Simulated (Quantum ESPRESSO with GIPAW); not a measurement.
# Assigning the 17O lines of SiO2

The values are calculated: DFT, PBEsol, plane-wave PAW (pslibrary 1.0.0 recipes), scalar-relativistic, GIPAW shieldings (Quantum ESPRESSO with GIPAW, a patched development version). Shieldings are without the macroscopic shape term, which is common to all sites.

```
CELL_PARAMETERS angstrom
5.06907 0.00000 0.00000
-2.53454 4.38995 0.00000
0.00000 0.00000 8.55849
ATOMIC_POSITIONS crystal
Si 0.33333 0.66667 0.43761
Si 0.33333 0.66667 0.06239
Si 0.66667 0.33333 0.56239
Si 0.66667 0.33333 0.93761
O 0.41415 0.00000 0.00000
O 0.33333 0.66667 0.25000
O 0.66667 0.33333 0.75000
O 0.00000 0.58585 0.50000
O 0.58585 0.58585 0.00000
O 0.58585 0.00000 0.50000
O 0.41415 0.41415 0.50000
O 0.00000 0.41415 0.00000
```

The cell is a computed entry of the Materials Project; it need not be the form that is stable at ambient conditions. The coordinates shown are those after relaxation (atoms relaxed).

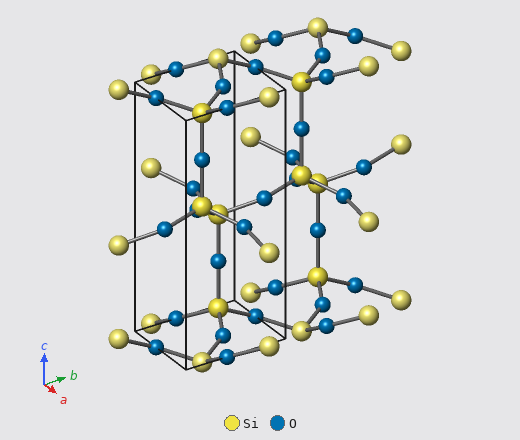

The structure (silicon yellow, oxygen blue). 1×2×1 cells are drawn. Some periodic images of atoms are drawn too.

The O sites:

| site | atom no. | atoms in cell | site symmetry | surroundings | bonds (Å) |
| --- | --- | --- | --- | --- | --- |
| O(1) | 5 | 6 | 2 | bridging Si-O-Si, 149° | 1.617 |
| O(2) | 6 | 2 | 32 | bridging Si-O-Si, 180° | 1.606 |

The lines, in order of position:

| line | σ_iso (ppm) | relative area | span (ppm) | skew |
| --- | --- | --- | --- | --- |
| A | 215.9 | 1 | 96.7 | 1.00 |
| B | 213.8 | 3 | 92.5 | 0.97 |

**Question.** Which site gives which line?

A: A is O(2) (bridging Si-O-Si, 180°); B is O(1) (bridging Si-O-Si, 149°). The areas settle A and B, whose multiplicities are unique. O(2) lies on an axis of order three or more, which demands an axial or isotropic tensor.

Wall times in the study that this comes from, which may hold more runs than are used here (SiO2, 12 atoms), all on 4 MPI ranks of Arm Neoverse V1, shared host:

| program | run | level | k-mesh | cutoff | runs | wall time |
| --- | --- | --- | --- | --- | --- | --- |
| Quantum ESPRESSO's pw.x | SCF | PBEsol | 4×4×2 | 55 Ry | 3 | 86 to 92 s each |
| Quantum ESPRESSO's gipaw.x | NMR shieldings | PBEsol | 4×4×2 | 55 Ry | 2 | 5.8 to 5.9 min each |
| Quantum ESPRESSO's pw.x | relaxation of atoms | PBEsol | 3×3×2 | 50 Ry | 1 | 4.2 min |
| Quantum ESPRESSO's pw.x | SCF | PBEsol | 5×5×3 | 55 Ry | 1 | 3 min |
| Quantum ESPRESSO's gipaw.x | NMR shieldings | PBEsol | 5×5×3 | 55 Ry | 1 | 17 min |
| Quantum ESPRESSO's pw.x | SCF | PBE | 4×4×2 | 55 Ry | 1 | 2.1 min |
| Quantum ESPRESSO's gipaw.x | NMR shieldings | PBE | 4×4×2 | 55 Ry | 1 | 5.8 min |
| Quantum ESPRESSO's pw.x | SCF | PBEsol | 4×4×2 | 45 Ry | 1 | 57 s |
| Quantum ESPRESSO's gipaw.x | NMR shieldings | PBEsol | 4×4×2 | 45 Ry | 1 | 4.8 min |

Each time is that of one step. Some steps read the files of earlier runs, which need not all be listed here.

[Banner, clock, file and message-heading lines were taken out of the pw.x and gipaw.x logs.]

[Logs are printed without paths, hosts, clocks, repeated set-up lines and the standing remarks that a program may print on its own settings, such as how far it seeks lower states.]

[Hosts, paths, dates, database ids (printed as entryN), source tags and the programs' standing remarks are cut or masked in the printed files.]

[This study's Quantum ESPRESSO runs used a patched development version (8.0dev).]
